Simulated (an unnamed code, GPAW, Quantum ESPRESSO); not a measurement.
# Bands by layer and vacuum level of monolayer VO2, part 7 of 7

How far below the vacuum do the levels of monolayer VO2 lie, and where along the normal do they sit?

unnamed code, Quantum ESPRESSO 7.5 and GPAW 26.7.0; DFT, PBEsol+U, plane-wave PAW, default files, scalar-relativistic (the session's first sound run).

So far, gap on the k-mesh (eV): step 3 (relaxation, PBEsol+U) 0.990; step 4 (layer-resolved bands, DOS and potential, PBEsol+U) 0.985; step 5 (the same cell in Quantum ESPRESSO) 0.935.

### Step 9. The same cell in GPAW

This step: DFT, PBEsol+U, PAW datasets of GPAW, plane waves, scalar-relativistic (GPAW 26.7.0).

GPAW, with its own PAW datasets and plane waves, is a further check on the main run's cell.

run.py

```python
import json
import numpy as np
from ase import Atoms
from ase.parallel import paropen
from gpaw import GPAW, PW, FermiDirac, Mixer, MixerDif, setup_paths

setup_paths.insert(0, '.')
atoms = Atoms(['O', 'V', 'O'],
              cell=[[2.943202, -0.0, 0.0], [1.344998, 2.617904, 0.0], [0.0, 0.0, 16.931667]],
              scaled_positions=[[0.366419, 0.366419, 0.55449], [0.690911, 0.690911, 0.5], [0.015404, 0.015404, 0.44551]],
              pbc=(True, True, True),
              magmoms=[0.0, 2.0, 0.0])
params = dict(mode=PW(500),
              xc='PBEsol',
              kpts={'size': (10, 10, 1), 'gamma': True},
              occupations=FermiDirac(0.02),
              nbands=-8,
              maxiter=200,
              txt='gs.txt',
              mixer=MixerDif(0.05, 8, 80),
              setups={'V': ':d,3.25'})
atoms.calc = calc = GPAW(**params)
atoms.get_potential_energy()
ef = calc.get_fermi_level()
nk, ns = len(calc.get_ibz_k_points()), calc.get_number_of_spins()
out = dict(free=atoms.get_potential_energy(force_consistent=True), ef=ef, nel=calc.get_number_of_electrons(), cell=atoms.cell[:], frac=atoms.get_scaled_positions(wrap=False),
           eig=[[calc.get_eigenvalues(k, s) for k in range(nk)] for s in range(ns)], forces=atoms.get_forces(apply_constraint=False), moments=atoms.get_magnetic_moments())
out['v'] = calc.get_electrostatic_potential().mean(axis=(0, 1))
out['site_potential'] = calc.get_atomic_electrostatic_potentials()
dos = calc.dos(shift_fermi_level=False)
e = ef + np.arange(-30, 12, 0.05)
out['e'], out['dos'] = e - ef, dos.raw_dos(e, width=0.12)
kpts = [[0.5, 0.0, 0.0], [0.458333, 0.0, 0.0], [0.416667, 0.0, 0.0], [0.375, 0.0, 0.0], ..., [0.022727, -0.022727, 0.0]]  # list cut here
bands = calc.fixed_density(kpts=kpts, symmetry='off', txt='bands.txt', convergence={'bands': -2})
out['band_e'] = [[bands.get_eigenvalues(k, s) for k in range(len(kpts))] for s in range(ns)]
bands.write('bands.gpw', mode='all')
with paropen('out.json', 'w') as f:
    json.dump(out, f, default=lambda a: a.tolist())
```

Run with:

```sh
$ gpaw-setup -f PBEsol O > setup.log
$ gpaw-setup -f PBEsol V > setup.log
$ OMP_NUM_THREADS=1 mpirun -n 4 gpaw python run.py > run.log
```

Numbers of over 12 decimals in the logs are rounded to 6 here.

What it wrote:

```text
__  _  _
 | _ |_)|_||  |
 |__||  | ||/\| - 26.7.0

units:  Angstrom and eV
cores:  4
OpenMP: True

Versions:

Paths:

Git-hashes:

OMP_NUM_THREADS: 1

Environment variables:
  GPAW_CPUPY:          False
  GPAW_DEBUG:          False
  GPAW_MPI_BACKEND:    cgpaw
  GPAW_MPI_OPTIONS:    None
  GPAW_NO_C_EXTENSION: False
  GPAW_NO_GPU_MPI:     False
  GPAW_TRACE:          False
  GPAW_USE_GPUS:       False

Input parameters:
  mode=PW(ecut=500.0),
  kpts=MonkhorstPack(size=(10, 10, 1), gamma=True),
  maxiter=200,
  mixer=Pulay(name='pulay', nmaxold=8, beta=0.05, weight=80, sigma=0.015, g_ss=None),
  nbands=-8,
  occupations=Occupations(name='fermi-dirac', width=0.02, fixmagmom=False),
  setups={'V': ':d,3.25'},
  xc=XC(name='PBEsol')

Diagonalizing LCAO Hamiltonian
Converting LCAO to pw mode

            O
                V

       O

Atoms  # Å, Bohr magnetons
|   | symbol |        x |        y |        z |    initial magnetic moments |
|---|--------|----------|----------|----------|-----------------------------|
| 0 |      O | 1.571278 | 0.959250 | 9.388440 | ( 0.0000,  0.0000,  0.0000) |
| 1 |      V | 2.962765 | 1.808739 | 8.465834 | ( 0.0000,  0.0000,  2.0000) |
| 2 |      O | 0.066055 | 0.040326 | 7.543227 | ( 0.0000,  0.0000,  0.0000) |

Unit cell  # Å
| periodic |        x |         y |         z |   lengths |    angles |
|----------|----------|-----------|-----------|-----------|-----------|
|      yes | 2.943202 | -0.000000 |  0.000000 |  2.943202 | 90.000000 |
|      yes | 1.344998 |  2.617904 |  0.000000 |  2.943203 | 90.000000 |
|      yes | 0.000000 |  0.000000 | 16.931667 | 16.931667 | 62.807305 |

Number of symmetries: 1
Symmetry operations  # r_c * U_cc + t_c -> r_c
|   | kind |            matrix            |
|---|------|------------------------------|
| 0 |  E   |  1, 0, 0,  0, 1, 0,  0, 0, 1 |

BZ-sampling:
  Number of BZ points: 100
  Number of IBZ points: 52

  Monkhorst-Pack size: [10, 10, 1]
  Monkhorst-Pack shift: [0.05, 0.05, 0.0]

K-points  # in reciprocal-cell coordinates
|     |                                coordinates |     weight |
|-----|--------------------------------------------|------------|
|   0 | (  0.00000000,   0.00000000,   0.00000000) | 0.01000000 |
|   1 | (  0.00000000,   0.10000000,   0.00000000) | 0.02000000 |
|   2 | (  0.00000000,   0.20000000,   0.00000000) | 0.02000000 |
|   3 | (  0.00000000,   0.30000000,   0.00000000) | 0.02000000 |
|   4 | (  0.00000000,   0.40000000,   0.00000000) | 0.02000000 |
|   5 | (  0.00000000,   0.50000000,   0.00000000) | 0.01000000 |
|   6 | (  0.10000000,  -0.40000000,   0.00000000) | 0.02000000 |
|   7 | (  0.10000000,  -0.30000000,   0.00000000) | 0.02000000 |
|   8 | (  0.10000000,  -0.20000000,   0.00000000) | 0.02000000 |
|   9 | (  0.10000000,  -0.10000000,   0.00000000) | 0.02000000 |
| ... |                                            |            |
|  51 | (  0.50000000,   0.50000000,   0.00000000) | 0.01000000 |

Plane wave coefficients: 3361
Cutoff: 500.0 eV

Spin-components: 2 (collinear spins)
Bands:           21
Projectors:      16
Spin-degeneracy: 1
Datatype:        complex128

  Storage: CPU
  Wave functions: 117_446_784 bytes (29_361_696 per core)
  Projectors: 64_316_096 bytes (16_079_024 per core)

Parallelization:
  kpt:    4
  domain: 1
  band:   1

Density:
  Valence electrons: 25.0
  Components: 2
  Grid points: [16 16 90]
  Charge: 0.0  # |e|

Potential:
  Grid points: [16 16 90]

species:
  O:
    name:    Oxygen
    Z:       8.0
    valence: 6
    core:    2
    charge:  0.0  # [|e|]
    compensation charges:
      type: gauss
      rc: 0.21  # [Å]
      lmax: 2
    cutoffs:
      filter: 1.17  # [Å]
      core: 0.83  # [Å]
    projectors
    | kind |    occ | energy [eV] | rcut [Å] |
    |------|--------|-------------|----------|
    |   2s |  2.000 |     -23.808 |    0.688 |
    |   2p |  4.000 |      -8.972 |    0.598 |
    |    s |        |       3.404 |    0.688 |
    |    p |        |      18.239 |    0.598 |
    |    d |        |       0.000 |    0.619 |

    Using partial waves for O as LCAO basis

  V:
    name:    Vanadium
    Z:       23.0
    valence: 13
    core:    10
    charge:  0.0  # [|e|]
    Hubbard: {U: 3.25,  # eV
              l: 2,
              scale: True}
    compensation charges:
      type: gauss
      rc: 0.37  # [Å]
      lmax: 2
    cutoffs:
      filter: 2.14  # [Å]
      core: 0.96  # [Å]
    projectors
    | kind |    occ | energy [eV] | rcut [Å] |
    |------|--------|-------------|----------|
    |   3s |  2.000 |     -70.022 |    1.254 |
    |   4s |  2.000 |      -4.715 |    1.254 |
    |   3p |  6.000 |     -43.949 |    1.281 |
    |   4p |  0.000 |      -1.426 |    1.281 |
    |   3d |  3.000 |      -5.183 |    1.169 |
    |    d |        |      22.028 |    1.169 |

    Using partial waves for V as LCAO basis

Reference energy: -29860.672414  # eV

eigensolver:
  PPCG
  Converge bands: occupied
  niter=2

density mixing:
  Pulay-Mixer
  Linear mixing parameters: 0.05
  Old densities: 8
  Fourier metric: weight=80, sigma=0.015

occupation numbers:
  Fermi-Dirac:
    width: 0.0200  # eV

poisson solver:
  ecut: 4000.0  # eV

xc functional:
  name: PBEsol with 2 nearest neighbor stencil

convergence criteria:
- Maximum [total energy] change in last 3 cyles: 0.0005 eV / valence electron
- Maximum integral of absolute [dens]ity change: 0.0001 electrons / valence electron
- Maximum integral of absolute [eigenst]ate change: 4e-08 eV^2 / valence electron
maximum number of iterations: 200

SCF iterations
|iter     |      energy | eigst |  dens |  magmom |
|---------|-------------|-------|-------|---------|
|iter:   1|  -26.103481 | +0.28 |       |  +2.0012|
|iter:   2|  -24.669838 | -1.11 | -0.72 |  +1.9512|
|iter:   3|  -22.657919 | -0.50 | -0.79 |  +1.7033|
|iter:   4|  -22.446540 | -1.84 | -1.07 |  +1.7208|
|iter:   5|  -22.518518 | -2.20 | -1.15 |  +1.5386|
|iter:   6|  -22.746943 | -2.10 | -1.27 |  +1.2807|
|iter:   7|  -22.900095 | -2.44 | -1.42 |  +1.1419|
|iter:   8|  -23.086929 | -2.19 | -1.63 |  +1.0015|
|iter:   9|  -23.099499 | -3.66 | -1.93 |  +0.9870|
|iter:  10|  -23.146595 | -3.14 | -1.96 |  +0.9996|
|iter:  11|  -23.149198 | -3.68 | -2.08 |  +1.0007|
|iter:  12|  -23.149927c| -3.85 | -2.19 |  +0.9993|
|iter:  13|  -23.151406c| -3.93 | -2.38 |  +1.0007|
|iter:  14|  -23.151782c| -4.81 | -2.71 |  +1.0034|
|iter:  15|  -23.152082c| -4.49 | -2.79 |  +1.0002|
|iter:  16|  -23.152111c| -5.69 | -3.30 |  +1.0000|
|iter:  17|  -23.152139c| -6.14 | -3.38 |  +1.0003|
|iter:  18|  -23.152147c| -6.46 | -3.55 |  +0.9999|
|iter:  19|  -23.152150c| -6.26 | -3.66 |  +1.0001|
|iter:  20|  -23.152154c| -7.15 | -3.74 |  +1.0004|
|iter:  21|  -23.152164c| -6.42 | -3.80 |  +0.9999|
|iter:  22|  -23.152164c| -7.26 | -4.09c|  +0.9999|
|iter:  23|  -23.152165c| -7.79c| -4.16c|  +1.0000|

Converged in 23 steps
Energy contributions relative to reference atoms: (reference = -29860.672414)

Energy contributions:
  Kinetic:           8.671955
  Coulomb:         -12.686339
  Zero:              0.124794
  External:          0.000000
  Xc:              -19.262574
  Entropy:          -0.000000
  Spinorbit:         0.000000
  ----------------------------
  Free energy:     -23.152165
  Extrapolated:    -23.152165

dipole moment: (-8.561409, -5.226641, 0.000005)  # |e|*Ang

Total magnetic moment: (0.000000, 0.000000, 0.999955)

Local magnetic moments
|        x |        y |         z |
|----------|----------|-----------|
| 0.000000 | 0.000000 | -0.032927 |  # O    0
| 0.000000 | 0.000000 |  1.040045 |  # V    1
| 0.000000 | 0.000000 | -0.032927 |  # O    2

Fermi level: -4.078
Eigenvalues  # (at kpt = [0.000, 0.000, 0.000])
| band index |      eig [eV] | occ [0-1] |      eig [eV] | occ [0-1] |
|------------|---------------|-----------|---------------|-----------|
|          0 |       -69.841 |     1.000 |       -68.750 |     1.000 |
|        ... |               |           |               |           |
|          5 |       -21.031 |     1.000 |       -21.089 |     1.000 |
|          6 |        -9.729 |     1.000 |        -9.183 |     1.000 |
|          7 |        -9.378 |     1.000 |        -9.081 |     1.000 |
|          8 |        -9.279 |     1.000 |        -8.815 |     1.000 |
|          9 |        -5.946 |     1.000 |        -6.006 |     1.000 |
|         10 |        -5.641 |     1.000 |        -5.651 |     1.000 |
|         11 |        -5.583 |     1.000 |        -5.583 |     1.000 |
|         12 |        -5.515 |     1.000 |        -2.485 |     0.000 |
|         13 |        -3.274 |     0.000 |        -1.881 |     0.000 |
|         14 |        -2.048 |     0.000 |        -0.180 |     0.000 |
|         15 |         0.478 |     0.000 |         1.149 |     0.000 |
|         16 |         0.660 |     0.000 |         1.294 |     0.000 |
|         17 |         2.131 |     0.000 |         2.217 |     0.000 |
|         18 |         2.699 |     0.000 |         2.704 |     0.000 |
|         19 |         3.149 |     0.000 |         3.188 |     0.000 |
|         20 |         4.432 |     0.000 |         4.471 |     0.000 |

Gap: 1.508 eV
Transition (v -> c):
  (s=0, k=2, n=12, [0.00, 0.20, 0.00]) -> (s=0, k=0, n=13, [0.00, 0.00, 0.00])
Direct/indirect transitions are different
Direct gap: 1.969 eV
Transition at: (s=0, k=10, n=12, [0.10, 0.00, 0.00])

Forces  # eV/Ang
|        x |        y |        z |
|----------|----------|----------|
| -0.09222 | -0.05574 |  0.42296 |  # O    0
|  0.00002 |  0.00001 | -0.00004 |  # V    1
|  0.09220 |  0.05572 | -0.42304 |  # O    2

```

Numbers from this step:

```
free energy                                                         : -23.15 eV
Fermi energy                                                        : -4.078 eV
site moments                                                        : -0.033, 1.04, -0.033 μB
absolute magnetization                                              : 1.106 μB
gap on the k-mesh                                                   : 1.508 eV
ionisation potential, upper face                                    : 7.820 eV
upper vacuum level less the lowest empty level (Kohn–Sham affinity) : 6.311 eV
ionisation potential, lower face                                    : 7.820 eV
```

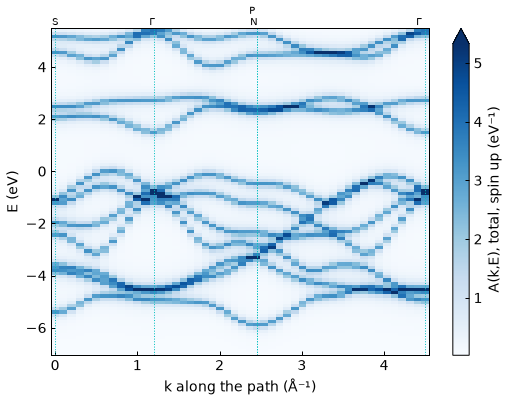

A(k,E), total, spin up over k along the path and E. Zero: valence-band maximum.

Peaks of A(k,E) at the labelled points: for each region the eleven nearest the zero at most, each over 6 % of that point's highest, and the highest may be left out; weight and spread sum the levels within three half widths or 0.3 eV, so near peaks share levels. Peaks of the spectral function, the first 40 of 130 rows:

```
point  weight on  E (eV)  A (1/eV)  weight near the peak  rms spread of levels (eV)
    S      total   -3.84     4.408                     3                      0.119
    S      total   -3.58     7.856                     4                      0.138
    S      total   -2.42      3.98                     1                          0
    S      total   -2.02     8.121                     3                      0.053
    S      total   -1.14       8.6                     3                      0.038
    S      total    2.06     3.488                     1                          0
    S      total    2.46     3.692                     1                          0
    S      total    2.82     3.655                     1                          0
    S      total     3.3     3.457                     1                          0
    S      total    4.22      3.59                     1                          0
    S      total    4.56     3.672                     1                          0
    S        top   -5.22     0.152                 0.075                      0.094
    S        top    -3.6     0.362                 0.145                      0.103
    S        top   -2.42     0.322                 0.088                          0
    S        top    -2.1     0.398                 0.137                      0.052
    S        top   -1.16     0.601                 0.206                      0.033
    S        top    2.06     0.172                 0.051                          0
    S        top    2.46     0.074                 0.016                          0
    S        top    2.82      0.19                 0.057                          0
    S        top    4.24      0.06                 0.014                          0
    S        top    4.56      0.14                 0.041                          0
    S        top    5.18     0.191                  0.06                      0.019
    S     middle   -3.84     0.934                 0.624                      0.119
    S     middle   -3.58     1.617                 0.826                      0.139
    S     middle   -2.42     0.953                 0.245                          0
    S     middle   -2.04     1.541                 0.579                      0.055
    S     middle   -1.12     3.019                 1.039                      0.036
    S     middle    2.06     1.196                 0.328                          0
    S     middle    2.46     1.996                 0.574                          0
    S     middle    2.82     1.101                 0.263                          0
    S     middle     3.3     2.244                 0.674                          0
    S     middle    4.22     2.163                 0.625                          0
    S     middle    4.56     1.651                 0.443                          0
    Γ      total   -4.94     3.798                     1                          0
    Γ      total   -4.44     7.485                     4                       0.11
    Γ      total   -4.04     4.112                     2                      0.133
    Γ      total   -1.18     6.923                     2                       0.03
    Γ      total   -0.82     13.74                     5                      0.049
    Γ      total     1.5     3.319                     1                          0
    Γ      total     2.3     3.512                     1                          0
```

From the valence-band maximum. The planar mean, electrostatic potential by z:

| z (Å) | planar mean, electrostatic potential (eV) |
| --- | --- |
| 0 | 7.82 |
| 1 | 7.82 |
| 2 | 7.82 |
| 3 | 7.82 |
| 4 | 7.82 |
| 5 | 7.81 |
| 6 | 7.72 |
| 7 | 3.80 |
| 8 | -10.5 |
| 9 | -10.1 |
| 10 | 4.72 |
| 11 | 7.74 |
| 12 | 7.81 |
| 13 | 7.82 |
| 14 | 7.82 |
| 15 | 7.82 |
| 16 | 7.82 |

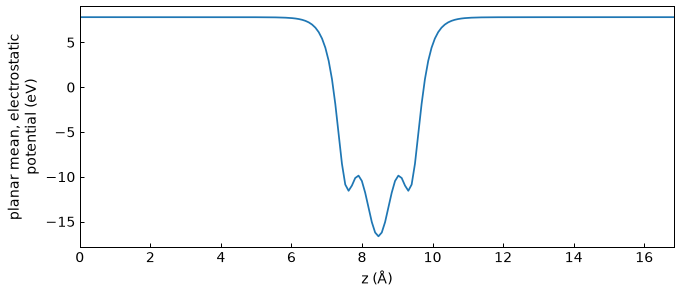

Planar mean, electrostatic potential, plotted against z.

The DOS has structure finer than the step of the table below, so its rows give means over 1 eV, whole bins alone (the curve runs from -19.6 to 7.55 eV). Peaks (eV: height): -16.6: 5.53, -4.5: 3.93, -2.4: 3.96, -0.7: 3.26, 3.2: 3.30, 4.5: 3.50, 5.2: 4.21.

The DOS by E, zero at the valence-band maximum; means over each step:

```
E (eV)  DOS (states/eV/cell)
   -19                9.3e-4
   -18                 0.615
   -17                  2.92
   -16                 0.465
   -15                     0
   -14                     0
   -13                     0
   -12                     0
   -11                     0
   -10                     0
    -9                     0
    -8                     0
    -7                     0
    -6                0.0768
    -5                  1.71
    -4                  3.24
    -3                  2.16
    -2                  2.61
    -1                  2.48
     0                 0.705
     1               0.00593
     2                  1.18
     3                  2.72
     4                  1.55
     5                  2.75
     6                 0.796
     7                 0.155
```

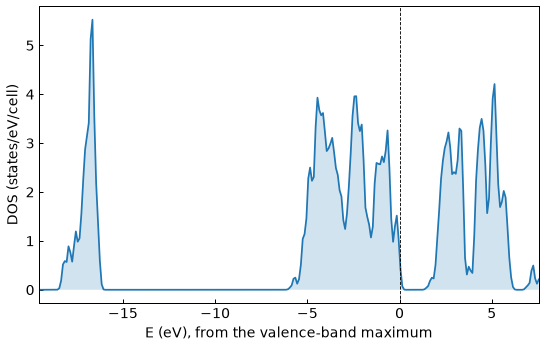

DOS, plotted against E.

Levels are drawn here with a half width of 0.1 eV, so heights of A(k,E) don't compare between steps with other widths.

### Step 10. One cell, several programs

Same cell, functional and SCF mesh; potentials, basis and cutoffs are each program's own. Levels count from each run's own zero.

```csv
quantity,unnamed code,QE,GPAW
"ionisation potential, upper face (eV)",7.45,7.44,7.82
level at S (eV),-1.53,-1.56,-
level at S (eV),-1.46,-1.47,-1.19
level at S (eV),-0.99,-0.98,-1.10
level at S (eV),1.51,1.45,-
level at Γ (eV),-1.13,-1.15,-1.16
level at Γ (eV),-1.06,-1.08,-1.16
level at Γ (eV),-0.83,-0.83,-0.86
level at Γ (eV),0.98,0.94,-
level at N (eV),-1.61,-1.59,-
level at N (eV),-1.57,-1.59,-
level at N (eV),-0.50,-0.50,-0.48
level at N (eV),1.70,1.67,-
```

### Step 11. Outcome

* ionisation potential: 7.45 eV
* electron affinity (Kohn–Sham): 6.47 eV

In words: The valence top of monolayer VO2 lies 7.45 eV below the vacuum and the lowest empty level 6.47 eV. The gap on the path is indirect, from a point between S and Γ to Γ. At 21.2 eV the valence spectrum has its highest listed peaks within 10.8 eV at 1.1 eV (O 2p), 2.7 eV (O 2p) and 4.5 eV (O 2p). At 1486.7 eV the valence spectrum has its highest listed peaks within 13 eV at 0.3 eV (V 3d), 1.1 eV (O 2p), 2.7 eV (O 2p) and 4.5 eV (mixed, O 2p leading), and the deeper O 2s line at 17.0 eV is higher still. The shell named is the one with most of the intensity, cross sections included, not always the one with most states there. In the main run, from 1486.7 eV towards hard X-rays the O 2s share grows by 13 points, as its cross section falls more slowly with photon energy than those of the shells it gains on. The plane-wave programs agree on the ionisation potential, upper face to 0.38 eV. Over the 12 levels in this table, those of QE differ from the unnamed code's by 0.022 eV on average and 0.052 eV at most, matching each to the nearest level within 0.3 eV. Over the 6 levels in this table, those of GPAW differ from the unnamed code's by 0.092 eV on average and 0.266 eV at most, matching each to the nearest level within 0.3 eV; 6 of 12 found no partner that near. The state is magnetic, reached from one typed start. The structure comes from a computed Materials Project entry, not from a measurement. The in-plane lattice is the parent's, not this functional's own, and band edges are sensitive to such strain. The affinity uses the Kohn–Sham gap, which is too small, so the true affinity is lower and the true ionisation potential usually higher.

[Logs are printed without paths, hosts, clocks, repeated set-up lines and the standing remarks that a program may print on its own settings, such as how far it seeks lower states.]

[Hosts, paths, dates, database ids (printed as entryN), source tags and the programs' standing remarks are cut or masked in the printed files.]

[Maps of the electrostatic potential energy from the unnamed code leave out the sawtooth potential of an applied field or a dipole correction, so their vacuum need not be flat; work functions include it.]
